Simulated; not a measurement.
# CH₇OSbSi: a spread of methods and bases, part 2 of 2

Gaussian basis; the settings change from run to run. The steps go on from the part before.

### Step 7. SVWN5/def2-TZVPP

The input, in.yaml:

```yaml
crystal:
  periodic: [false, false, false]
  atoms:
    - {symbol: O, position_ang: [-0.711466, 1.856035, -0.679162]}
    - {symbol: Sb, position_ang: [0.377639, 1.683989, 0.963721]}
    - {symbol: C, position_ang: [0.843959, -0.396774, 0.663128]}
    - {symbol: Si, position_ang: [-0.214429, -1.228325, -0.642613]}
    - {symbol: H, position_ang: [-0.367301, 2.549405, -1.246622]}
    - {symbol: H, position_ang: [-0.991710, 1.315749, 1.926883]}
    - {symbol: H, position_ang: [1.900559, -0.478506, 0.396263]}
    - {symbol: H, position_ang: [0.704604, -0.902508, 1.623020]}
    - {symbol: H, position_ang: [-1.658686, -1.030071, -0.365141]}
    - {symbol: H, position_ang: [0.117625, -0.732254, -2.000873]}
    - {symbol: H, position_ang: [0.064405, -2.693639, -0.618004]}
basis:
  gaussian: {orbitals: def2-TZVPP}
hamiltonian: {xc: {name: SVWN5}}
```

The run is started by

```sh
dft run in.yaml --threads 4 --pin off --events-out ev --progress --plain --max-ram 10444MiB
```

Output:

```text
Functional definition: SVWN5
  name "SVWN5"
  cite "Dirac, Proc. Camb. Phil. Soc. 26, 376 (1930) doi:10.1017/S0305004100016108"
  cite "Slater, Phys. Rev. 81, 385 (1951) doi:10.1103/PhysRev.81.385"
  cite "Vosko, Wilk & Nusair, Can. J. Phys. 58, 1200 (1980) doi:10.1139/p80-159"
  exchange = slater_x
  correlation = vwn5_c
1415 factors; their error is unknown
mean field evaluation 1: about -17530.6692 eV, gradient 9.3e1 eV
mean field evaluation 2: about -17397.1482 eV, gradient 2.2e2 eV
mean field evaluation 4: about -17546.3228 eV, gradient 3.0e1 eV
mean field evaluation 8: about -17548.2464 eV, gradient 3.3e-1 eV
mean field evaluation 16: about -17548.2151 eV, gradient 1.0e-3 eV
mean field -17548.21511655 eV, -644.8850109258 hartree, gradient 7.9e-5 eV, S^2 0.000000; 0 other end points of the search recorded, 0 dependent functions left out
reference -17548.21516136 eV, -644.8850125725 hartree; 29, 29 occupied and 223, 223 virtual orbitals, 1415 factors
Total energy: -17548.21516136 eV, -644.8850125725 hartree
```

Wall time 1.4 s (4 threads of Arm Neoverse V1, shared host); peak memory 0.49 GiB.

### Step 8. HSE06/def2-SVPD

This run has coordinates scaled by 1.05, finite nuclei, D3(BJ) with three-body dispersion, relativity set to scalar.

The input, in.yaml:

```yaml
crystal:
  periodic: [false, false, false]
  atoms:
    - {symbol: O, position_ang: [-0.747039, 1.948837, -0.713120]}
    - {symbol: Sb, position_ang: [0.396521, 1.768189, 1.011907]}
    - {symbol: C, position_ang: [0.886157, -0.416612, 0.696285]}
    - {symbol: Si, position_ang: [-0.225151, -1.289741, -0.674743]}
    - {symbol: H, position_ang: [-0.385666, 2.676875, -1.308953]}
    - {symbol: H, position_ang: [-1.041295, 1.381536, 2.023227]}
    - {symbol: H, position_ang: [1.995587, -0.502431, 0.416076]}
    - {symbol: H, position_ang: [0.739835, -0.947634, 1.704171]}
    - {symbol: H, position_ang: [-1.741620, -1.081575, -0.383398]}
    - {symbol: H, position_ang: [0.123506, -0.768867, -2.100917]}
    - {symbol: H, position_ang: [0.067625, -2.828321, -0.648904]}
basis:
  gaussian: {orbitals: def2-SVPD, nuclear_model: gaussian}
hamiltonian: {xc: {name: HSE06}, dispersion: d3bjatm, pseudopotentials: {relativity: scalar}}
output: {forces: true}
```

Launched as before.

Output, shortened:

```text
Functional definition: HSE06
  name "HSE06"
  cite "Heyd, Scuseria & Ernzerhof, J. Chem. Phys. 118, 8207 (2003) doi:10.1063/1.1564060"
  cite "Krukau, Vydrov, Izmaylov & Scuseria, J. Chem. Phys. 125, 224106 (2006) doi:10.1063/1.2404663"
  cite "Heyd & Scuseria, J. Chem. Phys. 120, 7274 (2004) doi:10.1063/1.1668634"
  cite "Ernzerhof & Perdew, J. Chem. Phys. 109, 3313 (1998) doi:10.1063/1.476928"
  cite "Perdew, Burke & Ernzerhof, Phys. Rev. Lett. 77, 3865 (1996) doi:10.1103/PhysRevLett.77.3865"
  parent pbe
[...]
  # The whole range is PBE's own exchange, as in plane waves. The composition of these papers is wPBEh.
[...]
1623 factors; integrals over basis functions are off by at most 1.2e-3 eV
196 factors; integrals over basis functions are off by at most 3.7e-7 eV
[...]
Atom 1 at     0.396521     1.768189     1.011907 Å, force    -0.957845    -1.008439    -0.430863 eV/Å
Atom 2 at     0.886157    -0.416612     0.696285 Å, force     0.169866    -0.379801     0.106264 eV/Å
Atom 3 at    -0.225151    -1.289741    -0.674743 Å, force     0.078339     0.059874     0.090502 eV/Å
Atom 4 at    -0.385666     2.676875    -1.308953 Å, force    -0.647266    -1.458501     1.282924 eV/Å
Atom 5 at    -1.041295     1.381536     2.023227 Å, force     0.734410     0.168566    -0.579267 eV/Å
Atom 6 at     1.995587    -0.502431     0.416076 Å, force    -1.326427     0.132981     0.323820 eV/Å
Atom 7 at     0.739835    -0.947634     1.704171 Å, force     0.162187     0.640374    -1.194458 eV/Å
Atom 8 at    -1.741620    -1.081575    -0.383398 Å, force     1.069312    -0.125543    -0.187756 eV/Å
Atom 9 at     0.123506    -0.768867    -2.100917 Å, force    -0.234486    -0.341032     1.010954 eV/Å
Atom 10 at     0.067625    -2.828321    -0.648904 Å, force    -0.182387     1.047627     0.005958 eV/Å
Dipole moment:     0.419267     0.215583     0.222079 e Å
```

It took 3.6 s on 4 threads of Arm Neoverse V1, shared host; peak memory 0.49 GiB.

Largest force 2.047 eV/Å, dipole 2.50 D.

### Step 9. PBEsol/x2c-TZVPPall

Options: atoms shaken by 0.15 Å, a point charge of 1.00 e beside it.

The input, in.yaml:

```yaml
crystal:
  periodic: [false, false, false]
  atoms:
    - {symbol: O, position_ang: [-0.770041, 1.814892, -0.572027]}
    - {symbol: Sb, position_ang: [0.484352, 1.825871, 1.106588]}
    - {symbol: C, position_ang: [0.899563, -0.494177, 0.569957]}
    - {symbol: Si, position_ang: [-0.290273, -1.307321, -0.612828]}
    - {symbol: H, position_ang: [-0.411678, 2.573615, -1.125785]}
    - {symbol: H, position_ang: [-0.782214, 1.462059, 1.714583]}
    - {symbol: H, position_ang: [1.895402, -0.376904, 0.451234]}
    - {symbol: H, position_ang: [0.633133, -1.026185, 1.626761]}
    - {symbol: H, position_ang: [-1.652179, -0.887658, -0.433125]}
    - {symbol: H, position_ang: [0.168568, -0.772580, -1.929467]}
    - {symbol: H, position_ang: [0.043451, -2.813638, -0.682623]}
basis:
  gaussian: {orbitals: x2c-TZVPPall, point_charges: [{charge: 1.00, position_ang: [5.990, 0.824, 0.336]}]}
hamiltonian: {xc: {name: PBEsol}}
```

Launched as before.

Output:

```text
Functional definition: PBEsol
  name "PBEsol"
  cite "Perdew et al., Phys. Rev. Lett. 100, 136406 (2008) doi:10.1103/PhysRevLett.100.136406"
  cite "Perdew, Burke & Ernzerhof, Phys. Rev. Lett. 77, 3865 (1996) doi:10.1103/PhysRevLett.77.3865"
  parent pbesol
  exchange = pbesol_x
  correlation = pbesol_c
1529 factors; their error is unknown
mean field evaluation 1: about -187303.5127 eV, gradient 9.2e1 eV
mean field evaluation 2: about -187137.6575 eV, gradient 2.3e2 eV
mean field evaluation 4: about -187319.1366 eV, gradient 3.8e1 eV
mean field evaluation 8: about -187322.4899 eV, gradient 4.3e-1 eV
mean field evaluation 16: about -187322.4632 eV, gradient 1.2e-3 eV
mean field -187322.46316352 eV, -6883.9735495335 hartree, gradient 4.3e-5 eV, S^2 0.000000; 0 other end points of the search recorded, 0 dependent functions left out
reference -187322.46320751 eV, -6883.9735511501 hartree; 43, 43 occupied and 219, 219 virtual orbitals, 1529 factors
Total energy: -187322.46320751 eV, -6883.9735511501 hartree
Relativity: scalar
```

Run time: 3 s. Hardware: 4 threads of Arm Neoverse V1, shared host; peak memory 0.49 GiB.

### Step 10. BHLYP/def2-TZVPP

Options: atoms shaken by 0.03 Å, D3(BJ) with three-body dispersion.

The input, in.yaml:

```yaml
crystal:
  periodic: [false, false, false]
  atoms:
    - {symbol: O, position_ang: [-0.681079, 1.829298, -0.674333]}
    - {symbol: Sb, position_ang: [0.344617, 1.685639, 0.991412]}
    - {symbol: C, position_ang: [0.853891, -0.346918, 0.642947]}
    - {symbol: Si, position_ang: [-0.176745, -1.212018, -0.606968]}
    - {symbol: H, position_ang: [-0.285653, 2.589419, -1.217506]}
    - {symbol: H, position_ang: [-0.946724, 1.283043, 1.893843]}
    - {symbol: H, position_ang: [1.931058, -0.510908, 0.380895]}
    - {symbol: H, position_ang: [0.706274, -0.869664, 1.573304]}
    - {symbol: H, position_ang: [-1.674291, -1.048351, -0.373514]}
    - {symbol: H, position_ang: [0.135051, -0.717485, -1.903939]}
    - {symbol: H, position_ang: [0.075958, -2.688992, -0.581807]}
basis:
  gaussian: {orbitals: def2-TZVPP}
hamiltonian: {xc: {name: BHLYP}, dispersion: d3bjatm}
output: {forces: true}
```

The command is unchanged.

Output, shortened:

```text
Functional definition: BHLYP
  name "BHLYP"
  cite "Becke, J. Chem. Phys. 98, 1372 (1993) doi:10.1063/1.464304"
  cite "Becke, Phys. Rev. A 38, 3098 (1988) doi:10.1103/PhysRevA.38.3098"
  cite "Lee, Yang & Parr, Phys. Rev. B 37, 785 (1988) doi:10.1103/PhysRevB.37.785"
[...]
1591 factors; their error is unknown
[...]
mean field -17611.34588738 eV, -647.2050239621 hartree, gradient 1.9e-5 eV, S^2 0.000000; 0 other end points of the search recorded, 0 dependent functions left out
[...]
reference -17611.34608101 eV, -647.2050310778 hartree; 29, 29 occupied and 223, 223 virtual orbitals, 1591 factors
Total energy: -17611.77651522 eV, -647.2208492434 hartree
Atom 0 at    -0.681079     1.829298    -0.674333 Å, force     1.167078     2.459806    -1.641040 eV/Å
Atom 1 at     0.344617     1.685639     0.991412 Å, force     1.228152     0.453942    -0.587277 eV/Å
Atom 2 at     0.853891    -0.346918     0.642947 Å, force     1.318442    -0.607225     0.169910 eV/Å
Atom 3 at    -0.176745    -1.212018    -0.606968 Å, force    -1.450028    -0.712720     0.256745 eV/Å
Atom 4 at    -0.285653     2.589419    -1.217506 Å, force    -1.305530    -2.237691     1.427151 eV/Å
Atom 5 at    -0.946724     1.283043     1.893843 Å, force    -1.089649    -0.337220     0.693425 eV/Å
Atom 6 at     1.931058    -0.510908     0.380895 Å, force    -1.062057     0.457889     0.225928 eV/Å
Atom 7 at     0.706274    -0.869664     1.573304 Å, force     0.018657    -0.065279     0.368063 eV/Å
Atom 8 at    -1.674291    -1.048351    -0.373514 Å, force     0.895902    -0.019112    -0.007854 eV/Å
Atom 9 at     0.135051    -0.717485    -1.903939 Å, force     0.209526     0.223846    -0.954057 eV/Å
Atom 10 at     0.075958    -2.688992    -0.581807 Å, force     0.069507     0.383764     0.049006 eV/Å
Dipole moment:     0.392905     0.246430     0.229589 e Å
```

It took 4.9 s on 4 threads of Arm Neoverse V1, shared host; peak memory 0.78 GiB.

Largest force 3.179 eV/Å, dipole 2.49 D.

### Step 11. The runs in one table

```csv
level,charge,multiplicity,geometry,functions,energy (eV),time
LC-wPBE/x2c-TZVPPall,0,1,relaxed,262,-187433.644,28 s
PBE/x2c-TZVPPall,0,1,shaken,262,-187422.294,3.3 s
PBE0/ANO-RCC-VTZP,-1,2,shaken,260,-187421.117,34 s
PBE/def2-SVP,0,3,scaled,107,-17595.001,5.5 s
BLYP/def2-TZVPP,0,1,relaxed,252,-17612.617,2.9 s
SVWN5/def2-TZVPP,0,1,relaxed,252,-17548.215,1.4 s
HSE06/def2-SVPD,0,1,scaled,155,-17617.719,3.6 s
PBEsol/x2c-TZVPPall,0,1,"shaken, point charge",262,-187322.463,3 s
BHLYP/def2-TZVPP,0,1,shaken,252,-17611.777,4.9 s
```

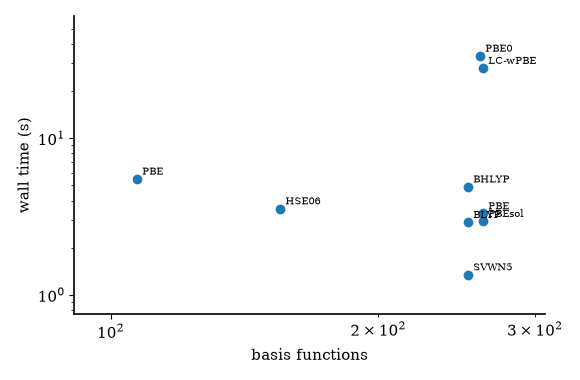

Wall time against the number of basis functions (shared host).

### Step 12. What came out

This closing draws on all 2 parts.

| quantity | value |
| --- | --- |
| runs | 9 |
| quickest | SVWN5/def2-TZVPP, 1.4 s |
| slowest | PBE0/ANO-RCC-VTZP, 34 s |
| spread of total energies, same state and geometry | 169885.4 eV |
| dipole, same state and geometry | 2.25 to 2.28 D |

PBE0/ANO-RCC-VTZP took 25 times as long as SVWN5/def2-TZVPP. The jobs differ in tasks and options as well as level. Total energies at one charge and spin differ by 169885 eV between levels, so only differences within one level mean anything. Some of these runs are scalar-relativistic and others not, which shifts the totals of all-electron atoms past neon by eV; core potentials, where a basis has them, take the core out of the total altogether. At the PBE0-D4/def2-TZVP geometry and in the same state, runs without warnings or point charges leave forces up to 1.20 eV/Å (BLYP/def2-TZVPP), against 3.2 eV/Å where the atoms were moved.
